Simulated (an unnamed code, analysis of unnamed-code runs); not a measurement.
# Charge state −1 of C_N in AlN (P6_3mc), part 2 of 2

One charge state (−1) of a substitutional impurity in AlN (P6_3mc), run in a cell of 72 host atoms with 1 N taken out and 1 C put in.

unnamed code; plane-wave PAW DFT, LDA; relaxation and single points of a defect supercell at fixed charge in a uniform background.

So far: Starting point; Relaxing the atoms, LDA.

## Step 3: Single point on the relaxed structure

Level of this step: plane-wave PAW DFT, LDA; single point of a charged defect supercell on the structure relaxed with LDA (unnamed code).

This run also reports how far each state near the gap is spread.

Input file qm1.point/input.yaml:

```yaml
crystal:
  checkpoint: "../qm1.relax_smeared.run"
  host: checkpoint
total_charge: -1
basis:
  ecutwfc: 420
  xc_grid: 2
hamiltonian:
  xc: lda
kpoints:
  mp_grid: { grid: [1, 1, 1] }
scf:
  occupations: { method: fermi_dirac, width: 0.01 }
  max_iter: 80
output:
  forces: true
  eigenvalues: true
  charged_corrections:
    epsilon: [4.5, 4.5, 4.73]
    static_epsilon: [8.21, 8.21, 9.77]
    defect_position: [0.222222, 0.444444, 0.4395]
  eigenstates: { localisation: true }
  populations: true
  band_densities: [{ bands: [v1, v1] }, { bands: [c1, c1] }]
  write_density: true
  write_potential: true
  volumetric_format: npy
  elf: true
checkpoint:
  write: "../qm1.point.run"
  compress: false
  write_wavefunctions: false
  write_every: 100000
```

Started as:

```
$ dft run input.yaml --threads 4 --pin off --max-ram 7536MiB --backend cpu --events-out ev --progress --plain --runs-dir out
```

Numbers of over 12 decimals in the logs are rounded to 6 here.

Output:

```text
[...]
Warning: the atoms were moved onto the symmetric positions of the space group found under crystal.symmetry.tolerance 1.0e-5 (fractional; [...]
crystal.checkpoint: the structure is that of <dir>, a `relax` run, at its step 5: its result, under lda at a charge of -1 e; 72 atoms read, 0 with a starting moment; no density is read with it (checkpoint.read); crystal.structure_sha256 for this input is
[...]
Crystal: 72 atoms, lattice volume = 735.172 Å³
Basis set: ecut = 420 eV, 14445 PW (Γ), exchange–correlation on 128×128×144 points (8 copies of the dense FFT grid, shifted against one another)
Bands: 216, of which v1, the nominal top of the filled ones, is band 144 counted from 1 (143 counted from 0)
Symmetry: 6 space group operations
[...]
k-points: 1
[...]
SCF iter   1: F=—  HF=-31887.718976 eV  |F-HF|=—  |Δ(HF+E_count)|=         —  Δρ=1.00e-2  dr2=8.41e-1  ethr=1.77e-3  ⟨swp⟩=6.0  Hψ=991  notcnv=0  defer=19
[...]
SCF iter   8: F=-31887.450765 eV  HF=-31887.450765 eV  |F-HF|=8.25e-9  |Δ(HF+E_count)|=   6.98e-8  Δρ=1.71e-6  dr2=2.17e-8  ethr=3.47e-11  ⟨swp⟩=22.0  Hψ=1888  notcnv=0
SCF 1 converged in 8 iterations: F = -31887.450765 eV  dr2 = 2.17e-8
[...]
SCF converged after 8 iterations
Free energy (F): -31887.450765 eV
[...]
Internal energy: -31887.450765 eV  (E = F + TS)
E sigma→0 (E₀):  -31887.450765 eV
Fermi energy:    9.787128 eV
[...]
--- Forces (eV/Å), atoms counted from 1 ---
  atom   1  Al     0.00000859     0.00012727     0.00004624
  atom   2  Al     0.00000000     0.00014524     0.00020456
  atom   3  N     -0.00000000    -0.00023078    -0.00047289
  [... 5 atoms left out ...]
  atom   9  Al     0.00000000    -0.00000000     0.00008251
  atom  10  Al     0.00012578    -0.00007262     0.00020456
  atom  11  N     -0.00019986     0.00011539    -0.00047289
  atom  12  C     -0.00000000    -0.00000000    -0.00050990
  atom  13  Al     0.00000000     0.00000000     0.00016432
  [... 20 atoms left out ...]
  atom  34  Al    -0.00012578    -0.00007262     0.00020456
  atom  35  N      0.00019986     0.00011539    -0.00047289
  [... 3 atoms left out ...]
  atom  39  N      0.00002352     0.00001358     0.00004719
  [... 33 atoms left out ...]
  max |Σ_I F_I| component: 3.81e-6 eV/Å
[...]
F Makov-Payne    = n/a  (the rows are of the electrons' constant alone; dft place-levels tells what screens the charge)
[...]
--- Band table (eV) ---
[...]
--- Löwdin populations: 72 sites ---
  site symbol       q [e]
     0     Al      1.9136
     1     Al      1.9662
     2      N      6.0313
  [... 5 atoms left out ...]
     8     Al      1.9742
     9     Al      1.9662
    10      N      6.0313
    11      C      5.2934
    12     Al      1.9084
  [... 20 atoms left out ...]
    33     Al      1.9662
    34      N      6.0313
  [... 3 atoms left out ...]
    38      N      6.0373
  [... 33 atoms left out ...]
  spilling = 0.008348 (of n_electrons = 288.000000)
--- Band densities, each state counted as filled ---
  window                                       electrons  max residual (eV)  cut levels
  bands: [v1, v1]                               2.000000            8.6e-10           1
  bands: [c1, c1]                               2.000000             2.2e-4           0
```

The job ended after 2.9 s (4 threads of Intel Xeon 6975P-C (Granite Rapids), shared host; peak memory 0.84 GiB; 9.8 s of CPU time).

Reading the cycles: dr2 is the Hartree energy of the density residual (eV), the measure of convergence; HF is the Harris–Foulkes estimate of the energy, which meets the free energy F at convergence.

States next to the filling edge at the first k-point, on the run's own zero (eigenstates.tsv). The participation number counts the atoms that a state is spread over, of 72; bands count from 0.

```csv
spin,band,energy (eV),occupation,participation,largest share on,share
both,138,6.817,2.00,40.0,N51,0.05
both,139,6.817,2.00,40.0,N43,0.05
both,140,6.999,2.00,40.1,C12,0.05
both,141,7.845,2.00,5.3,C12,0.41
both,142,7.970,2.00,4.5,C12,0.44
both,143,7.970,2.00,4.5,C12,0.44
both,144,11.597,0.00,69.7,N16,0.02
both,145,12.008,0.00,67.5,Al65,0.02
both,146,12.008,0.00,67.5,Al65,0.02
both,147,12.955,0.00,48.9,Al29,0.04
both,148,12.955,0.00,48.9,Al29,0.04
```

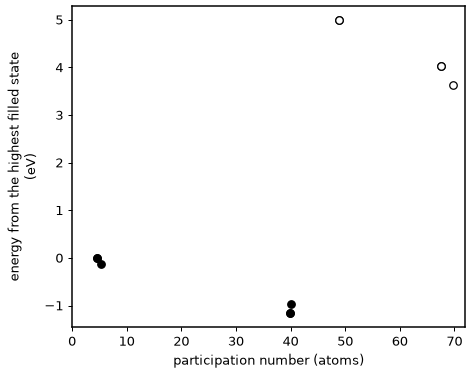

States next to the filling edge at the first k-point: energy against spread. Filled marks are occupied, open marks empty.

Under LDA at the zone centre alone, the highest filled state is spread over 5 of 72 atoms, and the lowest empty one, 3.63 eV above it, is spread over 70 of 72 atoms.

Löwdin populations of the atoms near the centre, and their excess over far atoms of the same element, which can also hold differences between inequivalent host sites (the log counts sites from 0):

```csv
atom,distance from the centre (Å),electrons,excess
C12,0.03,5.293,-
Al9,1.87,1.974,0.059
Al34,1.88,1.966,0.051
Al2,1.88,1.966,0.051
Al10,1.88,1.966,0.051
Al13,2.97,1.908,-0.007
N35,3.08,6.031,-0.002
N3,3.08,6.031,-0.002
```

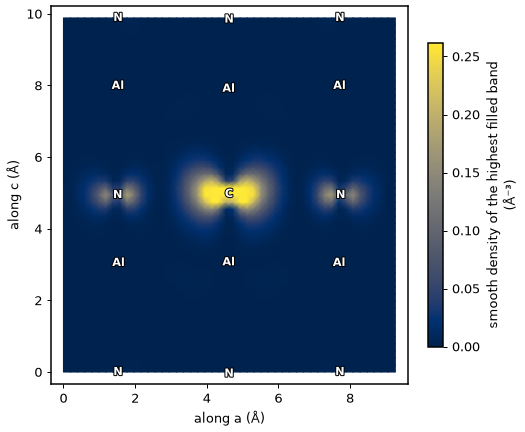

Smooth density of the highest filled band in the ac plane at fractional y = 0.444, through the centre, with atoms of Al and C and N within 0.45 Å of it.

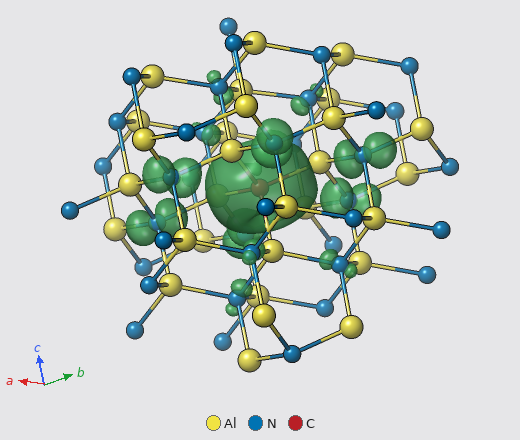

Surface of smooth density of the highest filled band = 0.022 Å⁻³, which holds about 70 % of the integral of its size. Atoms within 5.5 Å of the centre are drawn.

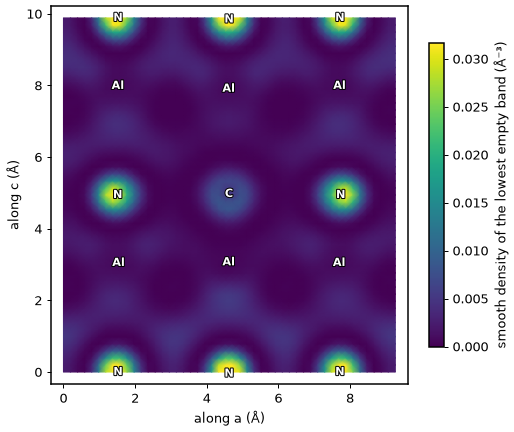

Smooth density of the lowest empty band in the ac plane at fractional y = 0.444, through the centre, with atoms of Al and C and N within 0.45 Å of it.

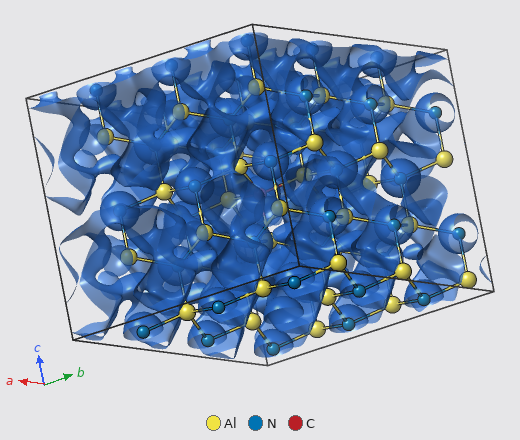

Surface of smooth density of the lowest empty band = 0.0028 Å⁻³, which holds about 70 % of the integral of its size.

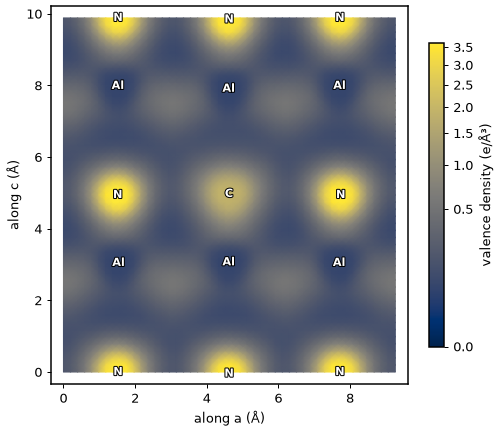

Valence density in the ac plane at fractional y = 0.444, through the centre, with atoms of Al and C and N within 0.45 Å of it. It is the smooth field of the valence electrons, not physical close to the nuclei. The colour scale is stretched toward low values.

From the caveats of place-levels on the LDA run of this state at the zone centre alone, each cut to its opening words:

- charge −1: it parts from the run at its places by a charge that spreads by about 1.4 Å along one vector (1.4 Å or more is wide), by its potential at epsilon [4.5, 4.5, [...]
- charge −1: its only k-point is the zone centre, where a defect's energies can be off by tenths of an eV or more

## Step 4: Outcome

```
charge                                                                 : −1
total moment                                                           : none, the run has no spin polarisation
energy gained in the first finished relaxation of this state as set up : 2.09 eV, from the randomly displaced start
largest displacement from the ideal sites                              : 0.08 Å
neighbours of C12                                                      : Al 1.87, Al 1.87, Al 1.87, Al 1.90, Al 2.94, N 3.07, N 3.07, N 3.07, N 3.11, N 3.11, N 3.11, N 3.11, N 3.11, N 3.11 Å
move of C12 off its site                                               : 0.03 Å
highest filled state at the first k-point                              : spread over 5 of 72 atoms
lowest empty state at the first k-point                                : 3.63 eV above it, spread over 70 of 72 atoms
```

What this shows: At charge −1 the cell relaxes by 2.09 eV from its start (a figure that depends in part on that start) in its first finished relaxation; after the last one (LDA) atoms stand up to 0.08 Å from the ideal sites; at the first k-point the highest filled state is spread over 5 of 72 atoms and the lowest empty one lies 3.63 eV above it. place-levels (LDA) holds charge −1 at 0 μB, and puts (0/−1) at 1.01 eV above the valence top, with a gap of 4.40 eV. The energy fell by 2.095 eV from the randomly displaced start; against the sites as typed, Al13 ends farthest off, by 0.08 Å, once the mean shift is taken out. Against a neutral run at the same places, place-levels reads the difference in charge as wide (1.44 Å where it is widest against the cell, wide from 1.39 Å); the carrier so read can be that of either run. Keep in mind: sampling at the zone centre alone can move energies of charged and open-shell states by tenths of an eV or more in cells of this size; LDA makes the gap too small and tends to spread out bound carriers.

[Logs are printed without paths, hosts, clocks, repeated set-up lines and the standing remarks that a program may print on its own settings, such as how far it seeks lower states.]

[Hosts, paths, dates, database ids (printed as entryN), source tags and the programs' standing remarks are cut or masked in the printed files.]

[A defect's name tells the site on which it was built; relaxed atoms can leave that site.]

[For some hosts the program warned that the k-mesh of the response run may be too coarse for force constants and the static dielectric constant; such warnings are not shown here.]
